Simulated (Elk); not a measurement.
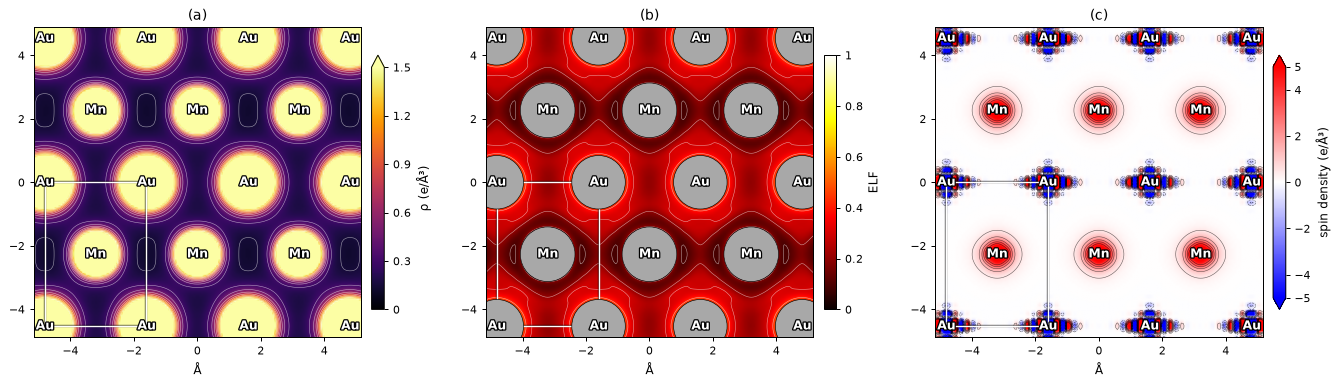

MnAu. (a) electron density; (b) ELF; (c) spin density (up minus down) on the (101̄) plane of the conventional cell. Grey discs cover the atomic cores in the ELF map.

Space group Pm-3m; a structure from a database of computed crystals, not necessarily the ambient phase; the SCF solution may not be the lowest one; spin-polarised.

Method: Kohn-Sham DFT of a periodic cell, PBE, APW+lo converged (Elk 11.2.3 (patched build)).

```yaml
crystal:
  lattice:
    - [3.20776, 0.00000, 0.00000]
    - [0.00000, 3.20776, 0.00000]
    - [0.00000, 0.00000, 3.20776]
  atoms:
    - { symbol: Au, position: [0.00000, 0.00000, 0.00000] }
    - { symbol: Mn, position: [0.50000, 0.50000, 0.50000] }
```

Question: What does the map show?

Answer: The section cuts through Au and Mn sites.
Mn–Au (2.78 Å): the density is about 0.28 e/Å³ at the midpoint; the ELF is about 0.30 at the midpoint (no shared electron pair shows on this line).
Between the atoms the lowest density in this plane is 0.13 e/Å³.
The spin density sits on Mn: +3.8 μB in one cell of 2 atoms, with smaller moments on Au (up to +0.06 μB): parallel moments, as they must be, since the calculation's own cell holds one magnetic site. The cell of the calculation (2 atoms) carries 4.1 μB of net spin moment.

A run of the PBE single point behind this (2 atoms in its input) took 3.9 min (wall time) on 4 threads of Arm Neoverse N1. The command was `OMP_NUM_THREADS=4 elk`. The host was shared with other jobs, which can slow a run.
